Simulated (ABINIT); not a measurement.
# The crystal structure of CuPd

CuPd, cubic, space group Pm3̄m (No. 221), a = 2.964 Å. The picture shows the structure after relaxing cell and atoms with PBEsol in ABINIT.

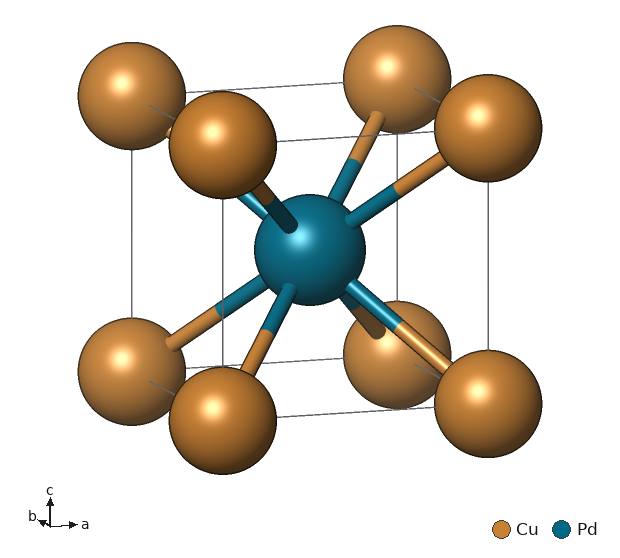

The frame is the conventional cell.

Each Cu has eight Pd neighbours, 2.57 Å away, at the corners of a regular cube. Around each Pd lie eight Cu, at the corners of a regular cube, 2.57 Å away.

With 1 formula unit in a cell of 26.0 Å³ the density is 10.84 g/cm³.

Run time: 2.2 min on 4 MPI ranks of Arm Neoverse V1, shared host (ABINIT, relax cell and atoms, PBEsol, CuPd, 2 atoms, k-mesh 10×10×10, cutoff 544.2 eV).
